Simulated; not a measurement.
# Where V_F-H puts its levels in the gap of LiF (Fm-3m)

Charge states of V_F-H in LiF (Fm-3m), set against the band edges. Model: a cell of 54 host atoms with 1 F taken out and 1 H put in.

Calculated with an electronic-structure code; place-levels on PBEsol runs: charge-transition levels and formation energies with image-charge correction and potential alignment at the atomic sites; PAW set soft_1.

**1. Starting point**

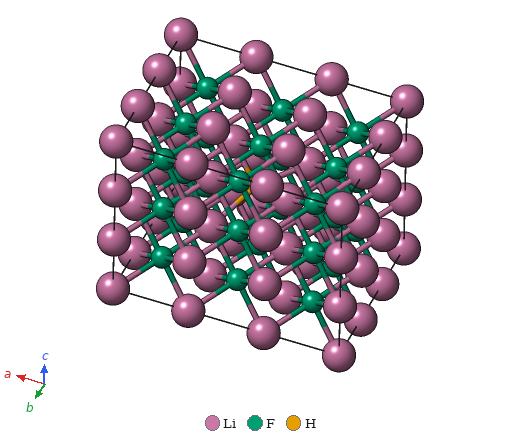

The cell as given, from a free direction (lithium pink, fluorine teal, hydrogen orange). Bonds to atoms that aren't drawn are left out. H lies hidden behind other atoms in this view. Some periodic images of atoms are drawn too.

The cell holds 54 atoms: 27 Li, 26 F and 1 H. Cell: a = 8.499 Å, b = 8.499 Å, c = 8.499 Å, α = 60.0°, β = 60.0°, γ = 60.0°. It derives from LiF (space group Fm-3m). Nearest the centre at fractional (0.500, 0.500, 0.500): H54 at 0.34 Å, Li28 at 2.00 Å, Li34 at 2.00 Å, Li32 at 2.00 Å, Li44 at 2.00 Å, Li46 at 2.00 Å, Li50 at 2.00 Å, F12 at 2.83 Å.

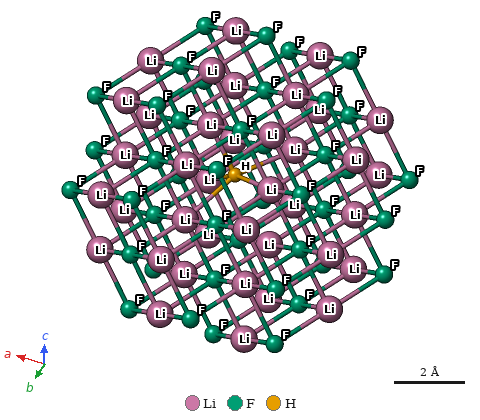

The atoms within 5 Å of the centre.

The host's dielectric constants go in as inputs: 2.09 for the electrons alone, 9.46 with the ions, from a response run on this crystal (DFPT, PBEsol) at that run's own cell.

The cell's shortest repeat is 8.5 Å.

**2. Charge states**

Levels follow from differences of total energies between charge states, each relaxed by itself.

Each atom starts 0.05 Å or so off its site in a random direction: a symmetric start keeps its symmetry, and would miss off-centre moves and Jahn–Teller distortions. Forces are taken at one point at (¼, ¼, ¼). The cell holds 1 electron fewer than the neutral one, with a uniform background that keeps it neutral on the whole. The electron count is odd, so at least one spin is unpaired; this run locks the moment at 1 μB.

The sampling was tested on the host first: at the k-points planned (1x1x1 shifted 0.25 0.25 0.25) its energy lies 0.006 eV an atom from the dense-mesh value, under the bound of 0.02 eV set for this test; that bounds the host's error, not the defect's.

One state's input; the others differ in charge, spin, start and seed, and in occupations where the table says so.

Contents of qp1_M1.relax/input.yaml:

```yaml
crystal:
  lattice:
    - [0.0, 6.00988155, 6.00988155]
    - [6.00988155, 0.0, 6.00988155]
    - [6.00988155, 6.00988155, 0.0]
  atoms:
    - { symbol: Li, position: [0.0, 0.0, 0.0] }
    - { symbol: F, position: [0.16666667, 0.16666667, 0.16666667] }
[... 7 atom lines left out ...]
    - { symbol: F, position: [0.16666667, 0.5, 0.5] }
[... 1 atom line left out ...]
    - { symbol: F, position: [0.16666667, 0.5, 0.83333333] }
[... 3 atom lines left out ...]
    - { symbol: F, position: [0.16666667, 0.83333333, 0.5] }
    - { symbol: Li, position: [0.0, 0.66666667, 0.66666667] }
[... 4 atom lines left out ...]
    - { symbol: F, position: [0.5, 0.16666667, 0.5] }
[... 1 atom line left out ...]
    - { symbol: F, position: [0.5, 0.16666667, 0.83333333] }
[... 1 atom line left out ...]
    - { symbol: F, position: [0.5, 0.5, 0.16666667] }
[... 1 atom line left out ...]
    - { symbol: Li, position: [0.33333333, 0.33333333, 0.66666667] }
    - { symbol: F, position: [0.5, 0.5, 0.83333333] }
[... 1 atom line left out ...]
    - { symbol: F, position: [0.5, 0.83333333, 0.16666667] }
    - { symbol: Li, position: [0.33333333, 0.66666667, 0.33333333] }
    - { symbol: F, position: [0.5, 0.83333333, 0.5] }
    - { symbol: Li, position: [0.33333333, 0.66666667, 0.66666667] }
[... 4 atom lines left out ...]
    - { symbol: F, position: [0.83333333, 0.16666667, 0.5] }
[... 3 atom lines left out ...]
    - { symbol: F, position: [0.83333333, 0.5, 0.16666667] }
    - { symbol: Li, position: [0.66666667, 0.33333333, 0.33333333] }
    - { symbol: F, position: [0.83333333, 0.5, 0.5] }
    - { symbol: Li, position: [0.66666667, 0.33333333, 0.66666667] }
[... 3 atom lines left out ...]
    - { symbol: Li, position: [0.66666667, 0.66666667, 0.33333333] }
[... 3 atom lines left out ...]
    - { symbol: H, position: [0.527894, 0.472106, 0.527894] }
  host:
    repeats: [3, 3, 3]
    atoms:
      - { symbol: Li, position: [0.0, 0.0, 0.0] }
      - { symbol: F, position: [0.5, 0.5, 0.5] }
total_charge: 1
basis:
  ecutwfc: 420
  xc_grid: 2
hamiltonian:
  xc: pbesol
  pseudopotentials: { kind: paw, paw: { folder: soft_1 }, xc_functional: pbe }
kpoints:
  mp_grid: { grid: [1, 1, 1], shift: [0.25, 0.25, 0.25] }
magnetization:
  spin_polarized: true
  initial_magnetization: 1
  spin_locking: { lock_magnetization: hard }
scf:
  occupations: { method: fixed }
  max_iter: 100
output:
  forces: true
  charged_corrections:
    epsilon: 2.09
    static_epsilon: 9.46
    defect_position: [0.5, 0.5, 0.5]
relax:
  f_tol: 0.02
  max_steps: 80
  random_displacement: { amplitude: 0.05, seed: 2557 }
checkpoint:
  write: "../qp1_M1.relax.run"
  compress: false
  write_wavefunctions: true
  write_every: 100000
```

Started as:

```console
dft run input.yaml --threads 4 --pin off --max-ram 7536MiB --backend cpu --events-out ev --progress --plain --runs-dir out
```

Defect states can disperse in a cell of this size, so the energy is taken again at a 2×2×2 shifted mesh, on the relaxed structure.

The run of this state that the levels use, under PBEsol:

Contents of qp1_M1.point/input.yaml:

```yaml
crystal:
  checkpoint: "../qp1_M1.relax.run"
  host: checkpoint
total_charge: 1
basis:
  ecutwfc: 420
  xc_grid: 2
hamiltonian:
  xc: pbesol
  pseudopotentials: { kind: paw, paw: { folder: soft_1 }, xc_functional: pbe }
kpoints:
  mp_grid: { grid: [2, 2, 2], shift: [0.5, 0.5, 0.5] }
magnetization:
  spin_polarized: true
  initial_magnetization: 1
  spin_locking: { lock_magnetization: hard }
scf:
  occupations: { method: fermi_dirac, width: 0.01 }
  max_iter: 100
output:
  forces: true
  eigenvalues: true
  charged_corrections:
    epsilon: 2.09
    static_epsilon: 9.46
    defect_position: [0.5, 0.5, 0.5]
  eigenstates: { localisation: true }
  populations: true
  efg: {}
checkpoint:
  read: "../qp1_M1.relax.run"
  write: "../qp1_M1.point.run"
  compress: false
  write_wavefunctions: false
  write_every: 100000
```

Relaxations under PBEsol at one point at (¼, ¼, ¼); times on 4 threads of Arm Neoverse V2, shared host:

| charge | moment (μB) | occupations | outcome | steps | largest displacement against the far atoms (Å) | time |
| --- | --- | --- | --- | --- | --- | --- |
| 0 | 0 | fixed | converged | 4 | 0.33 | 12 s |
| 0 | 2 | fixed | converged | 13 | 1.78 | 66 s |
| +1 | 1 | fixed | converged | 5 | 0.33 | 30 s |

Single points under PBEsol at a 2×2×2 shifted mesh; times on 4 threads of Arm Neoverse V2, shared host:

| charge | moment (μB) | occupations | outcome | time |
| --- | --- | --- | --- | --- |
| 0 | 0 | fermi-dirac | converged | 21 s |
| 0 | 2 | fermi-dirac | converged | 54 s |
| +1 | 1 | fermi-dirac | converged | 48 s |

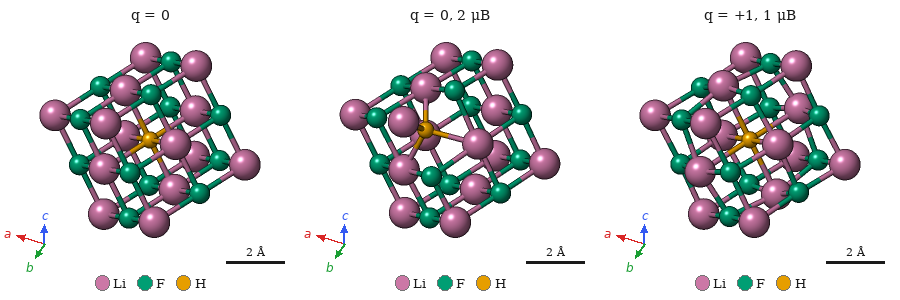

The structures near the centre after relaxation with PBEsol, by charge.

Distances (Å) from the ideal centre to the nearest atoms after relaxation with PBEsol:

| charge | moment (μB) | 1. | 2. | 3. | 4. | 5. | 6. |
| --- | --- | --- | --- | --- | --- | --- | --- |
| 0 | 0 | H 0.01 | Li 2.00 | Li 2.01 | Li 2.01 | Li 2.02 | Li 2.02 |
| 0 | 2 | H 1.92 | Li 2.05 | Li 2.05 | Li 2.05 | Li 2.06 | Li 2.06 |
| +1 | 1 | H 0.01 | Li 2.20 | Li 2.20 | Li 2.20 | Li 2.21 | Li 2.21 |

**3. Levels against the band edges, PBEsol**

A charged cell interacts with its images and the background, and its potential has another zero than the host's. place-levels removes the first by a point-charge model, screened by the static dielectric constant since the ions have relaxed around the charge, and the second by comparing potentials at atoms far from the defect.

The host is a run of the defect-free crystal in the same cutoffs, grids and k-points, so that basis and sampling errors cancel in part in the differences. The host is run in a cell of 2 atoms on a matching mesh. Its band edges are searched through the zone by a band path, so the gap is smaller than, or equal to, that on the mesh. Chemical potentials are energies per atom of F (F2 molecule) and H (H2 molecule), run with the same functional and cutoff.

Contents of levels.point.yaml:

```yaml
host:
  run: host.point.run
states: [q0.point.run, q0_M2.point.run, qp1_M1.point.run]
geometry_from:
  q0.point.run: q0.relax.run
  q0_M2.point.run: q0_M2.relax.run
  qp1_M1.point.run: qp1_M1.relax.run
chemical_potentials:
  F:
    energy: -797.650638
    dataset: "<sha256 of the dataset>"
  H:
    energy: -15.609228
    dataset: "<sha256 of the dataset>"
epsilon: 2.09
static_epsilon: 9.46
vertical:
  - { from: qp1_M1.point.run, to: qp1_M1.point_neutral.run }
```

Started as:

```console
dft place-levels levels.point.yaml -- --threads 4 --pin off --max-ram 7536MiB
```

Numbers of over 12 decimals in the logs are rounded to 6 here.

Log:

```text
[... repeated set-up lines and file paths are left out, and long positions are rounded to six places ...]
(+1/0) 1.897 eV above the valence edge, 7.161 eV under the conduction edge
formation energy of charge +1: +3.252 eV with the Fermi level at the valence edge
formation energy of charge 0: +5.149 eV with the Fermi level at the valence edge
vertical +1 to 0: no energy, since no alignment is typed
  the change from vertical[0].from (qp1_M1.point.run) to vertical[0].to (qp1_M1.point_neutral.run): by its potential at epsilon 2.09 it stands at 0.501 0.499 0.501, with an rms radius of about 0.9 Å (0.5 0.5 0.5 Å across the planes of the cell's vectors); [...]
  edges by pbesol, gap 9.057 eV; the host is sampled to repeats of 17.00 Å
  the defect's cells are sampled to repeats of 17.00 Å, like sampling
  charge +1: -26392.8575 eV with its correction of +0.156 eV, at epsilon 9.46, aligned at sites: -0.1344 eV, mean over 21 atomic sites at or beyond 4.25 Å from the defect at [0.5000, 0.5000, 0.5000], with +0.000000 for the charge's moments and without [...]
  charge 0: +0.000 eV for its dipole among its images, +0.000 omitted
  charge 0: states[1] (q0_M2.point.run) stands 5.607 eV higher, with a moment of 2.00 μB against 0.00
  of states[2] (qp1_M1.point.run): its alignment with the host at atomic sites is doubtful: the cell is too small to show whether the defect's potential has decayed: take a larger one
  of states[0] (q0.point.run): its alignment with the host at atomic sites is doubtful: the cell is too small to show whether the defect's potential has decayed: take a larger one
  of states[1] (q0_M2.point.run): its alignment with the host at atomic sites is doubtful: the cell is too small to show whether the defect's potential has decayed: take a larger one; [...]
```

The job ended after 0.22 s (4 threads of Arm Neoverse V2, shared host).

Levels between the charges placed, in eV above the valence top:

|  | gap (eV) | (+1/0) |
| --- | --- | --- |
| PBEsol | 9.06 | 1.90 |

Corrections by state:

| charge | moment (μB) | image terms and alignment (eV) | band filling (eV) | ε used | over the lowest of its charge, as the program ranks them, band filling apart (eV) |
| --- | --- | --- | --- | --- | --- |
| +1 | 1.0 | 0.156 | - | 9.46 | 0.000 |
| 0 | 0.0 | 0.000 | - | - | 0.000 |
| 0 | 2.0 | 0.000 | - | - | 5.607 |

The charged structures listed were also run neutral, and place-levels reads from each pair, by the potential or the spins, how wide the charge is by which they differ; that can be the carrier of either run.

| charge | rms radius (Å) | spread where it is widest against the cell (Å) | wide from (Å) | reading |
| --- | --- | --- | --- | --- |
| +1 | 0.9 | 0.53 | 1.20 | narrow |

The neutral runs of these pairs need not share the spin of the lowest neutral state, and very wide values only mean spread over the cell.

From the program's caveats on the states, each cut to its opening words:

- charge +1 (1 μB), 0, 0 (2 μB): its alignment with the host at atomic sites is doubtful: the cell is too small to show whether the defect's potential has decayed: take a larger one
- charge 0 (2 μB): its moments are held at its close (magnetization.spin_locking), by a field of 0.627 eV a Bohr magneton, and its energy and levels are of the state that this [...]

The host's formation energy from the elements is -2.957 eV per atom; it sets how far the chemical potentials can move.

Limit set by the element alone; other compounds of these elements are not counted. Chemical potentials from the elements' reference states: F 0.00 eV, Li -5.91 eV, H 0.00 eV. Formation energies (F-rich), with the Fermi level at the valence top and at the conduction bottom (gap 9.06 eV):

| charge | at valence top (eV) | at conduction bottom (eV) | correction included (eV) |
| --- | --- | --- | --- |
| +1 | 3.25 | 12.31 | 0.16 |
| 0 | 5.15 | 5.15 | 0.00 |

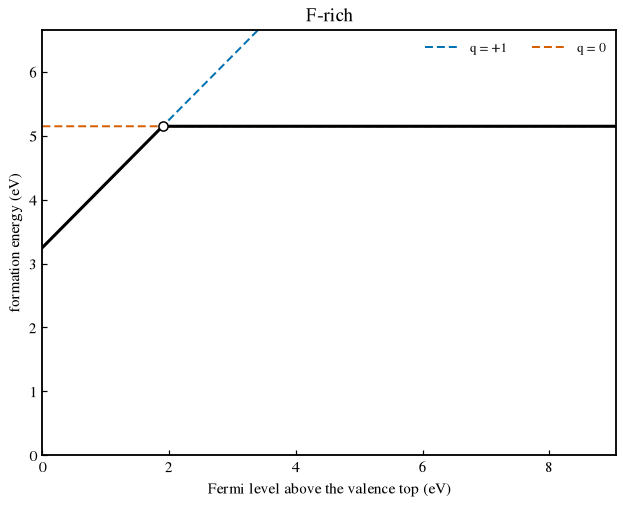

Formation energy against Fermi level; the thick line follows the lowest charge state and circles mark the transition levels.

Limit set by the element alone; other compounds of these elements are not counted. Chemical potentials from the elements' reference states: Li 0.00 eV, F -5.91 eV, H 0.00 eV. Formation energy by charge state (Li-rich; gap 9.06 eV):

| charge | at valence top (eV) | at conduction bottom (eV) | correction included (eV) |
| --- | --- | --- | --- |
| +1 | -2.66 | 6.40 | 0.16 |
| 0 | -0.76 | -0.76 | 0.00 |

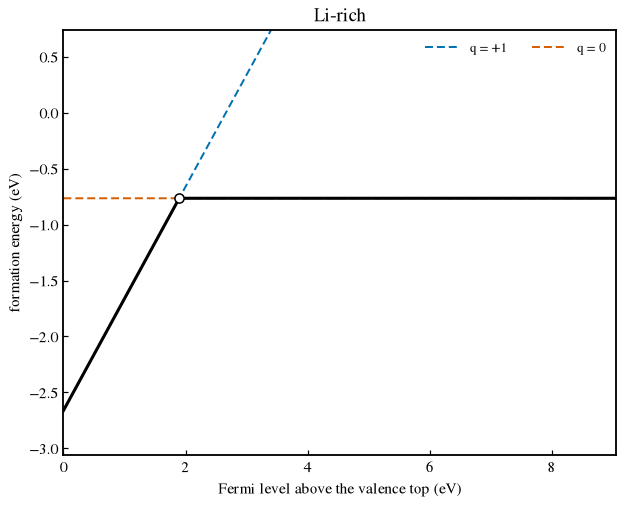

Formation energy against Fermi level; the thick line follows the lowest charge state and circles mark the transition levels.

**4. The same at the relaxations' own k-points**

The relaxations' own energies give the levels at their sampling, for comparison.

Contents of levels.relax_mesh.yaml:

```yaml
host:
  run: host.relax.run
states: [q0.relax.run, q0_M2.relax.run, qp1_M1.relax.run]
chemical_potentials:
  F:
    energy: -797.650638
    dataset: "<sha256 of the dataset>"
  H:
    energy: -15.609228
    dataset: "<sha256 of the dataset>"
```

Started as:

```console
dft place-levels levels.relax_mesh.yaml -- --threads 4 --pin off --max-ram 7536MiB
```

Log:

```text
(+1/0) 1.825 eV above the valence edge, 7.223 eV under the conduction edge
formation energy of charge +1: +3.234 eV with the Fermi level at the valence edge
formation energy of charge 0: +5.059 eV with the Fermi level at the valence edge
  edges by pbesol, gap 9.049 eV; the host is sampled to repeats of 8.50 Å
[... the lines on each state left out ...]
```

It took 0.09 s on 4 threads.

Levels between neighbouring charges, in eV above the valence top:

|  | gap (eV) | (+1/0) |
| --- | --- | --- |
| one point at (¼, ¼, ¼) | 9.05 | 1.83 |
| a 2×2×2 shifted mesh | 9.06 | 1.90 |

Going from one point at (¼, ¼, ¼) to a 2×2×2 shifted mesh moves the levels that carry no band-filling term by up to 0.07 eV and formation energies against the elements by up to 0.09 eV.

**5. What came out**

* gap of the host: 9.06 eV (PBEsol)
* level (plus 1/0): 1.90 eV above the valence top
* lowest of the charges placed, just above the valence top (0.02 eV): +1
* lowest of the charges placed, just below the conduction bottom (0.02 eV): 0
* lowest formation energy at mid-gap of the charges run, F-rich: 5.15 eV
* lowest formation energy at mid-gap of the charges run, Li-rich: -0.76 eV

Of the charges placed (0 and +1), the lowest changes at 1.90 eV (+1/0) above the valence top, in a gap of 9.06 eV. Charges above +1 and below 0 were not placed, so these runs say nothing of levels that involve them. States placed: +1 at 1 μB; 0 at 0 μB and 2 μB. Other spin states or structures, where not listed, weren't placed. H is taken at its element; compounds, which aren't counted here, bound the chemical potentials and would shift these formation energies. The lowest formation energy (Li-rich) is negative across the gap, so the defect would form by itself: these chemical potentials lie beyond what competing compounds allow, or the host is unstable against it. Going from one point at (¼, ¼, ¼) to a 2×2×2 shifted mesh moves the levels that carry no band-filling term by up to 0.07 eV and formation energies against the elements by up to 0.09 eV. The program doubts the alignment of potentials for at least one state, a sign that the cell is small. What this leaves open: the images are only 8.5 Å apart; PBEsol makes the gap too small and tends to spread out bound carriers; where a gas molecule sets a chemical potential or the host's formation energy, its binding is uncorrected.

[Logs are printed without paths, hosts, clocks, repeated set-up lines and the standing remarks that a program may print on its own settings, such as how far it seeks lower states.]

[Hosts, paths, dates, database ids (printed as entryN), source tags and the programs' standing remarks are cut or masked in the printed files.]

[Where a table of states has a column of steps, it counts the stored structures, which are thinned; the runs took as many ionic steps or more.]

[A defect's name tells the site on which it was built; relaxed atoms can leave that site.]

[For some hosts the program warned that the k-mesh of the response run may be too coarse for force constants and the static dielectric constant; such warnings are not shown here.]
